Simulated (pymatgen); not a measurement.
# Rb₂MnH₂OF₅ seen with X-rays and with neutrons

Rb₂MnH₂OF₅ (space group Cmcm, No. 63); a = 9.680 Å, b = 8.229 Å and c = 8.537 Å (computed by DFT). The two patterns below are simulations from the same structure, for Cu Kα radiation (1.5418 Å) and neutrons of 2.41 Å (without magnetic scattering). The axis d doesn’t depend on the wavelength, so lines of the same planes stand at the same place.

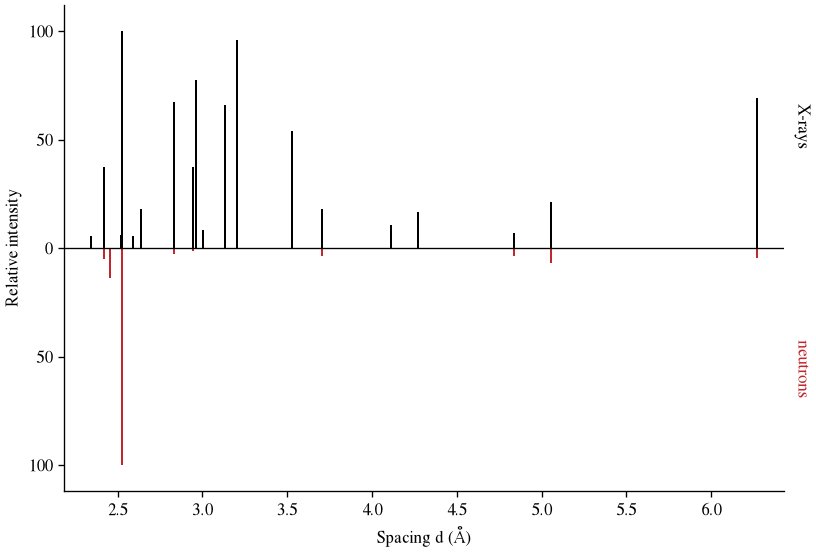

(222), at d = 2.527 Å, is the strongest line with both in the range shown. (311) goes from 67 % with X-rays to 3 % with neutrons. X-rays scatter from electrons, so Rb with 37 of them outweighs H with 1, and the atoms' scattering falls off towards small d. Neutrons scatter from nuclei, without such a fall-off, and with scattering lengths that have nothing to do with the number of electrons: 7.1 fm for Rb, −3.7 fm for Mn, 5.7 fm for F, 5.8 fm for O and −3.7 fm for H. The negative sign of Mn and H means a phase opposite to that of the other nuclei. Both patterns are scaled to their strongest line in the range shown; lines under about 1 % are missing. Whether Rb₂MnH₂OF₅ takes this structure at room conditions isn't tested here.

Run times and hardware (pymatgen, Rb2MnH2OF5), all on 1 thread of Arm Neoverse V1, shared host:

| run | wall time |
| --- | --- |
| X-ray powder pattern | 1.6 s |
| neutron powder pattern | 1.6 s |
